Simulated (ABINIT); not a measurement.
**Beyond one shot: BN (P6_3/mmc)**

How far does self-consistency move the gap of BN (P6_3/mmc)?

Main program and level: ABINIT 10.8.3; PBE and many-body steps on it, plane waves.

The database entry behind the starting cell differs from later determinations by our own check (about 0.3 % short, minor phase), so it need not match the best structure at ambient conditions.

## (1) Starting point

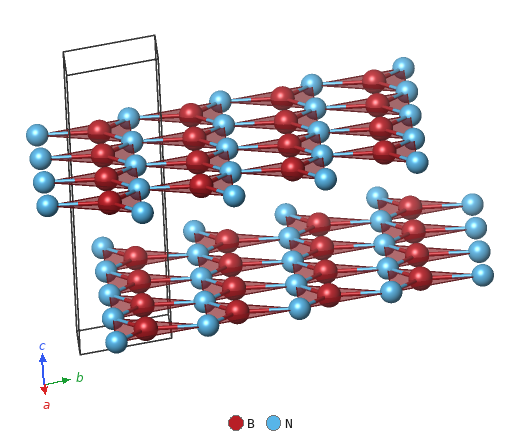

The starting structure, seen slightly off an axis (boron red, nitrogen blue). 4×4×1 cells are drawn. Some periodic images of atoms are drawn too.

The cell and positions come from the Crystallography Open Database and are kept as given unless a step says otherwise.

## (2) Empty states on the mesh, 3×3×2 mesh, 26 bands

This step: ABINIT 10.8.3; DFT, PBE, plane waves, norm-conserving pseudopotentials.

The sums over transitions need many empty states on a uniform mesh; this step solves for them.

File run.abi:

```
acell 3*1.0 Angstrom
rprim 
  2.498240000029 -0.000000000007 0.000000000000
  -1.249120000009 2.163539304779 0.000000000000
  0.000000000000 0.000000000000 6.635700000000
ntypat 2
znucl 5 7
natom 4
typat 1 1 2 2
xred 
  0.333333333333 0.666666666667 0.250000000000
  0.666666666667 0.333333333333 0.750000000000
  0.333333333333 0.666666666667 0.750000000000
  0.666666666667 0.333333333333 0.250000000000
pp_dirpath "pseudos"
pseudos "B.upf, N.upf"
ecut 36
ngkpt 3 3 2
nshiftk 1
shiftk 0 0 0
kptopt 1
chksymbreak 0
iscf -2
irdden 1
istwfk *1
nband 26
nbdbuf 4
tolwfr 1e-09
nstep 60
prtvol 0
indata_prefix "in"
outdata_prefix "out"
tmpdata_prefix "tmp"
```

Launch:

```sh
> OMP_NUM_THREADS=1 mpirun -n 4 abinit run.abi > log
```

Numbers of over 12 decimals in the logs are rounded to 6 here.

Output:

```text
.Version 10.8.3 of ABINIT. v10.8.2 released Aug 2026.

 Symmetries : space group P6_3/m m c (#194); Bravais hP (primitive hexag.)
[... echo of the input left out ...]
== DATASET  1 ==================================================================
-   mpi_nproc: 4, omp_nthreads: 1 (-1 if OMP is not activated)

--- !DatasetInfo
iteration_state: {dtset: 1, }
dimensions: {natom: 4, nkpt: 6, mband: 26, nsppol: 1, nspinor: 1, nspden: 1, mpw: 2505, }
cutoff_energies: {ecut:  36.0, pawecutdg:  -1.0, }
[...]
0.29934    0.48429    0.53462    0.53462    0.53915    0.53915    0.55934    0.58554
   0.65534    0.71796    0.92530    1.03603    1.06734    1.15432    1.15432    1.17149
   1.25715    1.25717
 prteigrs : prtvol=0 or 1, do not print more k-points.

== END DATASET(S) ==============================================================
================================================================================

 -outvars: echo values of variables after computation  --------
            nband          26
             nkpt           6
          spgroup         194
 [... the other variables as echoed above ...]

 Calculation completed.
```

Elapsed: 4.2 s, on 4 MPI ranks of Arm Neoverse V1, shared host; peak memory 0.24 GiB; 16 s of CPU time.

This step gave:

| Item | Value |
| --- | --- |
| gap | 4.687 eV |
| k of the valence top | 0.3333, 0.3333, 0.5 |
| k of the conduction bottom | 0.3333, 0.3333, 0.5 |
| least direct gap | 4.687 eV |
| k points computed | 6 |
| lowest point of the top converged band, above the valence top | 21.49 eV |

On this mesh the gap is 4.687 eV.

The density comes from a self-consistent run that is not shown.

## (3) Screening, 3×3×2 mesh, 22 bands, screening to 87.1 eV

The RPA dielectric matrix is built and inverted for each q.

This step: RPA screening on PBE, plane waves, norm-conserving pseudopotentials.

Changes to run.abi since step 2:

```diff
@@ -22,10 +22,11 @@
 chksymbreak 0
-iscf -2
-irdden 1
 istwfk *1
-nband 26
-nbdbuf 4
-tolwfr 1e-09
-nstep 60
-prtvol 0
+occopt 1
+irdwfk 1
+optdriver 3
+nband 22
+ecuteps 3.2
+inclvkb 2
+awtr 1
+symchi 1
 indata_prefix "in"
```

Output:

```text
.Version 10.8.3 of ABINIT. v10.8.2 released Aug 2026.

 Symmetries : space group P6_3/m m c (#194); Bravais hP (primitive hexag.)
[... echo of the input left out ...]
== DATASET  1 ==================================================================
-   mpi_nproc: 4, omp_nthreads: 1 (-1 if OMP is not activated)

--- !DatasetInfo
iteration_state: {dtset: 1, }
dimensions: {natom: 4, nkpt: 6, mband: 22, nsppol: 1, nspinor: 1, nspden: 1, mpw: 2505, }
cutoff_energies: {ecut:  36.0, pawecutdg:  -1.0, }
electrons: {nelect:   1.60000000E+01, charge:   0.00000000E+00, occopt:   1.00000000E+00, tsmear:   1.00000000E-02, }

 SCREENING: Calculation of the susceptibility and dielectric matrices

 Based on a program developped by R.W. Godby, V. Olevano, G. Onida, and L. Reining.
 Incorporated in ABINIT by V. Olevano, G.-M. Rignanese, and M. Torrent.
.Using double precision arithmetic ; gwpc =  8

[... cell and pseudopotentials left out ...]
--------------------------------------------------------------------------------

 ==== K-mesh for the wavefunctions ====
 Number of points in the irreducible wedge :     6
[... list of points left out ...]
 Together with 24 symmetry operations and time-reversal symmetry
 yields    18 points in the full Brillouin Zone.

 ==== Q-mesh for the screening function ====
 Number of points in the irreducible wedge :     6
[... list of points left out ...]
 Together with 24 symmetry operations and time-reversal symmetry
 yields    18 points in the full Brillouin Zone.

 setmesh: FFT mesh size selected  =    20x   20x   48
          total number of points  =        19200

 vcoul_init : cutoff-mode = AUXILIARY_FUNCTION
 q-points for optical limit:   1
     1)      0.000010    0.000020    0.000030

- screening: taking advantage of time-reversal symmetry
- Maximum band index for partially occupied states nbvw = 8
- Remaining bands to be divided among processors   nbcw = 14
- Number of bands treated by each node ~3

 Number of electrons calculated from density =   16.0000; Expected =   16.0000
 average of density, n =  0.066106
 r_s =    1.5342
 omega_plasma =   24.8013 [eV]

 calculating chi0 at frequencies [eV] :
  1    0.000000E+00    0.000000E+00
  2    0.000000E+00    2.480130E+01

--------------------------------------------------------------------------------
  q-point number  1        q = ( 0.000000, 0.000000, 0.000000) [r.l.u.]
--------------------------------------------------------------------------------
[... chi0 elements left out ...]
 For q-point:  0.000010 0.000020 0.000030
  dielectric constant =   4.7710
  dielectric constant without local fields =   5.0264

  Average fulfillment of the sum rule on Im[epsilon] for q-point    1 :     37.77  [%]
[... wings left out ...]
  q-point number  2        q = ( 0.333333, 0.000000, 0.000000) [r.l.u.]
--------------------------------------------------------------------------------
[... chi0 elements left out ...]
  Average fulfillment of the sum rule on Im[epsilon] for q-point    2 :     45.06  [%]

 [... 4 further q-points ...]
```

Run time: 2.9 s. Hardware: 4 MPI ranks; peak memory 0.1 GiB; 11 s of CPU time.

Numbers from this step:

* ε∞ with local fields, on this mesh, along the program's q direction: 4.771
* the same without local fields: 5.026
* plasma frequency: 24.80 eV
* plane waves in the screening matrix: 65

Local fields lower ε∞ by 5 %. On a Γ-centred mesh this coarse the value itself is usually too large, while a short band sum pulls it down.

## (4) G0W0

The self-energy is evaluated for the states that the input lists, and the levels follow from it, in one-shot runs by the linearised quasiparticle equation.

This step: G0W0 on PBE, plane waves, norm-conserving pseudopotentials.

Changes to run.abi since step 3:

```diff
@@ -25,8 +25,17 @@
 irdwfk 1
-optdriver 3
+optdriver 4
 nband 22
+gwcalctyp 0
+ecutsigx 36
+symsigma 1
+nkptgw 2
+kptgw 
+  0.3333333333 0.3333333333 0.5000000000
+  0.0000000000 0.0000000000 0.0000000000
+bdgw 
+  7 10
+  7 10
 ecuteps 3.2
-inclvkb 2
-awtr 1
-symchi 1
+irdscr 1
+ppmodel 1
 indata_prefix "in"
```

Output:

```text
.Version 10.8.3 of ABINIT. v10.8.2 released Aug 2026.

 Symmetries : space group P6_3/m m c (#194); Bravais hP (primitive hexag.)
[... echo of the input left out ...]
== DATASET  1 ==================================================================
-   mpi_nproc: 4, omp_nthreads: 1 (-1 if OMP is not activated)

--- !DatasetInfo
iteration_state: {dtset: 1, }
dimensions: {natom: 4, nkpt: 6, mband: 22, nsppol: 1, nspinor: 1, nspden: 1, mpw: 2505, }
cutoff_energies: {ecut:  36.0, pawecutdg:  -1.0, }
electrons: {nelect:   1.60000000E+01, charge:   0.00000000E+00, occopt:   1.00000000E+00, tsmear:   1.00000000E-02, }

 SIGMA: Calculation of the GW corrections

 Based on a program developped by R.W. Godby, V. Olevano, G. Onida, and L. Reining.
 Incorporated in ABINIT by V. Olevano, G.-M. Rignanese, and M. Torrent.
.Using double precision arithmetic ; gwpc =  8

[... cell and pseudopotentials left out ...]
--------------------------------------------------------------------------------

 ==== K-mesh for the wavefunctions ====
 Number of points in the irreducible wedge :     6
[... list of points left out ...]
 Together with 24 symmetry operations and time-reversal symmetry
 yields    18 points in the full Brillouin Zone.

 ==== Q-mesh for screening function ====
 Number of points in the irreducible wedge :     6
[... list of points left out ...]
 Together with 24 symmetry operations and time-reversal symmetry
 yields    18 points in the full Brillouin Zone.

 vcoul_init : cutoff-mode = AUXILIARY_FUNCTION
 q-points for optical limit:   1
     1)      0.000010    0.000020    0.000030
 setmesh: FFT mesh size selected  =    24x   24x   72
          total number of points  =        41472

 Number of electrons calculated from density =   16.0000; Expected =   16.0000
 average of density, n =  0.066106
 r_s =    1.5342
 omega_plasma =   24.8013 [eV]

 === KS Band Gaps ===
  >>>> For spin  1
   Minimum direct gap =   4.6865 [eV], located at k-point      :   0.3333  0.3333  0.5000
   Fundamental gap    =   4.6865 [eV], Top of valence bands at :   0.3333  0.3333  0.5000
                                       Bottom of conduction at :   0.3333  0.3333  0.5000
 SIGMA fundamental parameters:
 PLASMON POLE MODEL  1
 number of plane-waves for SigmaX                 2481
 number of plane-waves for SigmaC and W             65
 number of plane-waves for wavefunctions          2481
 number of bands                                    22
 number of independent spin polarizations            1
 number of spinorial components                      1
 number of k-points in IBZ                           6
 number of q-points in IBZ                           6
 number of symmetry operations                      24
 number of k-points in BZ                           18
 number of q-points in BZ                           18
 number of frequencies for dSigma/dE                 9
 frequency step for dSigma/dE [eV]                0.25
 number of omega for Sigma on real axis              0
 max omega for Sigma on real axis  [eV]           0.00
 zcut for avoiding poles [eV]                     0.10

 EPSILON^-1 parameters (SCR file):
 dimension of the eps^-1 matrix on file             65
 dimension of the eps^-1 matrix used                65
 number of plane-waves for wavefunctions          2481
 number of bands                                    22
 number of q-points in IBZ                           6
 number of frequencies                               2
 number of real frequencies                          1
 number of imag frequencies                          1

 matrix elements of self-energy operator (all in [eV])

 Perturbative Calculation

--- !SelfEnergy_ee
iteration_state: {dtset: 1, }
kpoint     : [   0.333,    0.333,    0.500, ]
spin       : 1
KS_gap     :    4.686
QP_gap     :    6.408
Delta_QP_KS:    1.722
data: !SigmaeeData |
     Band     E0 <VxcDFT>   SigX SigC(E0)      Z dSigC/dE  Sig(E)    E-E0       E
        7   2.846 -16.653 -19.445   3.216   0.822  -0.216 -16.305   0.349   3.195
        8   2.846 -16.653 -19.445   3.216   0.822  -0.216 -16.305   0.349   3.195
        9   7.533 -10.898  -5.334  -3.118   0.847  -0.181  -8.827   2.070   9.603
       10   7.533 -10.898  -5.334  -3.118   0.847  -0.181  -8.827   2.070   9.603

--- !SelfEnergy_ee
iteration_state: {dtset: 1, }
kpoint     : [   0.000,    0.000,    0.000, ]
spin       : 1
KS_gap     :    6.597
QP_gap     :    7.464
Delta_QP_KS:    0.867
data: !SigmaeeData |
     Band     E0 <VxcDFT>   SigX SigC(E0)      Z dSigC/dE  Sig(E)    E-E0       E
        7   1.549 -18.475 -22.332   4.107   0.824  -0.213 -18.269   0.206   1.755
        8   1.549 -18.475 -22.332   4.107   0.824  -0.213 -18.269   0.206   1.755
        9   8.146  -8.633  -4.490  -2.907   0.868  -0.151  -7.560   1.073   9.219
       10  13.178 -13.714  -7.123  -3.460   0.821  -0.218 -11.145   2.570  15.748

== END DATASET(S) ==============================================================
================================================================================

 -outvars: echo values of variables after computation  --------
           etotal      0.0000000000E+00
            nband          22
             nkpt           6
          spgroup         194
 [... the other variables as echoed above ...]

 Calculation completed.
```

Wall time 2.5 s (4 MPI ranks); peak memory 0.1 GiB.

Numbers from this step:

| Item | Value |
| --- | --- |
| G0W0 gap on the points computed | 6.024 eV |
| starting gap on the mesh | 4.687 eV |
| k of the valence top | 0.3333, 0.3333, 0.5 |
| k of the conduction bottom | 0, 0, 0 |
| Z at the valence top | 0.822 |
| Z at the conduction bottom | 0.868 |
| least direct G0W0 gap on the computed points | 6.408 eV |

The gap on the mesh goes from 4.69 eV to 6.02 eV, a correction of +1.34 eV.

## (5) Self-consistent COHSEX, cycle 1

This step: self-consistent COHSEX on PBE, plane waves, norm-conserving pseudopotentials.

Changes to run.abi since step 4:

```diff
@@ -27,15 +27,22 @@
 nband 22
-gwcalctyp 0
+gwcalctyp 27
 ecutsigx 36
-symsigma 1
-nkptgw 2
+symsigma 0
+nkptgw 6
 kptgw 
+  0.0000000000 0.0000000000 0.0000000000
+  0.3333333333 0.0000000000 0.0000000000
+  0.3333333333 0.3333333333 0.0000000000
+  0.0000000000 0.0000000000 0.5000000000
+  0.3333333333 0.0000000000 0.5000000000
   0.3333333333 0.3333333333 0.5000000000
-  0.0000000000 0.0000000000 0.0000000000
 bdgw 
-  7 10
-  7 10
+  1 14
+  1 14
+  1 14
+  1 14
+  1 14
+  1 14
 ecuteps 3.2
 irdscr 1
-ppmodel 1
 indata_prefix "in"
```

Output:

```text
.Version 10.8.3 of ABINIT. v10.8.2 released Aug 2026.

 Symmetries : space group P6_3/m m c (#194); Bravais hP (primitive hexag.)
[... echo of the input left out ...]
== DATASET  1 ==================================================================
-   mpi_nproc: 4, omp_nthreads: 1 (-1 if OMP is not activated)

--- !DatasetInfo
iteration_state: {dtset: 1, }
dimensions: {natom: 4, nkpt: 6, mband: 22, nsppol: 1, nspinor: 1, nspden: 1, mpw: 2505, }
cutoff_energies: {ecut:  36.0, pawecutdg:  -1.0, }
electrons: {nelect:   1.60000000E+01, charge:   0.00000000E+00, occopt:   1.00000000E+00, tsmear:   1.00000000E-02, }

 SIGMA: Calculation of the GW corrections

 Based on a program developped by R.W. Godby, V. Olevano, G. Onida, and L. Reining.
 Incorporated in ABINIT by V. Olevano, G.-M. Rignanese, and M. Torrent.
.Using double precision arithmetic ; gwpc =  8

[... cell and pseudopotentials left out ...]
--------------------------------------------------------------------------------

 ==== K-mesh for the wavefunctions ====
 Number of points in the irreducible wedge :     6
[... list of points left out ...]
 Together with 24 symmetry operations and time-reversal symmetry
 yields    18 points in the full Brillouin Zone.

 ==== Q-mesh for screening function ====
 Number of points in the irreducible wedge :     6
[... list of points left out ...]
 Together with 24 symmetry operations and time-reversal symmetry
 yields    18 points in the full Brillouin Zone.

 vcoul_init : cutoff-mode = AUXILIARY_FUNCTION
 q-points for optical limit:   1
     1)      0.000010    0.000020    0.000030
 setmesh: FFT mesh size selected  =    24x   24x   72
          total number of points  =        41472

 Number of electrons calculated from density =   16.0000; Expected =   16.0000
[...]
data: !SigmaeeData |
     Band     E_DFT   <VxcDFT>   E(N-1)  <Hhartree>   SigX  SigC[E(N-1)]    Z     dSigC/dE  Sig[E(N)]  DeltaE  E(N)_pert E(N)_diago
[...]
--- !SelfEnergy_ee
iteration_state: {dtset: 1, }
kpoint     : [   0.333,    0.333,    0.500, ]
spin       : 1
KS_gap     :    4.686
QP_gap     :    6.875
Delta_QP_KS:    2.188
data: !SigmaeeData |
     Band     E_DFT   <VxcDFT>   E(N-1)  <Hhartree>   SigX  SigC[E(N-1)]    Z     dSigC/dE  Sig[E(N)]  DeltaE  E(N)_pert E(N)_diago
[...]
13    16.822   -13.021    16.822    29.842    -5.943    -5.361     1.000     0.000   -11.304     1.717    18.539    18.544
       14    16.822   -13.021    16.822    29.842    -5.943    -5.361     1.000     0.000   -11.304     1.717    18.539    18.544

 New Fermi energy :        1.784329E-01 Ha ,    4.855406E+00 eV
 New Exchange energy :    -6.482787E+00 Ha ,   -1.764056E+02 eV

 === QP Band Gaps ===
  >>>> For spin  1
   Minimum direct gap =   6.8775 [eV], located at k-point      :   0.3333  0.3333  0.5000
   Fundamental gap    =   6.8067 [eV], Top of valence bands at :   0.3333  0.3333  0.5000
                                       Bottom of conduction at :   0.0000  0.0000  0.0000

 writing QP data on file : out_QPS

 Convergence of QP corrections
 >>>>> For spin  1 <<<<<
.  kptgw no:  1; Maximum DeltaE = (  -4.483   0.000) for band index:  1
.  kptgw no:  2; Maximum DeltaE = (  -4.126   0.000) for band index:  1
.  kptgw no:  3; Maximum DeltaE = (  -3.774   0.000) for band index:  2
.  kptgw no:  4; Maximum DeltaE = (  -4.458   0.000) for band index:  2
.  kptgw no:  5; Maximum DeltaE = (  -4.107   0.000) for band index:  2
.  kptgw no:  6; Maximum DeltaE = (  -3.775   0.000) for band index:  2

== END DATASET(S) ==============================================================
================================================================================

 -outvars: echo values of variables after computation  --------
           etotal      0.0000000000E+00
            nband          22
             nkpt           6
          spgroup         194
 [... the other variables as echoed above ...]

 Calculation completed.
```

The job ended after 6.5 s (4 MPI ranks; peak memory 0.55 GiB).

This step gave:

```yaml
quasiparticle_gap_on_the_mesh: 6.807 eV
gap_of_the_density_functional_on_the_mesh: 4.687 eV
k_of_the_valence_top: 0.3333, 0.3333, 0.5
k_of_the_conduction_bottom: 0, 0, 0
z_at_the_valence_top: 1
z_at_the_conduction_bottom: 1
least_direct_quasiparticle_gap_on_the_computed_points: 6.878 eV
```

Against G0W0 in ABINIT (3×3×2 mesh, 22 bands, screening to 87.1 eV, Godby-Needs plasmon pole), the gap moves by +0.783 eV.

(Continued in part 2 of 3.)

[Paths, hosts, dates, memory and timing lines, banners, echoed tables and standing remarks are left out of the program output.]

[Logs are printed without paths, hosts, clocks, repeated set-up lines and the standing remarks that a program may print on its own settings, such as how far it seeks lower states.]

[Runs of the session that timed out or met a known fault of the program may be left out.]

[Hosts, paths, dates, database ids (printed as entryN), source tags and the programs' standing remarks are cut or masked in the printed files.]

[G0W0 gaps are taken among the corrected bands and points alone; a level outside them can change the order at an edge.]

[Where the unnamed code stands beside ABINIT at settings called matched, ABINIT's density can come from a denser mesh and the files from another edition; pairs whose starting gaps differed by over 0.03 eV were left out, so agreement reads better than it is.]
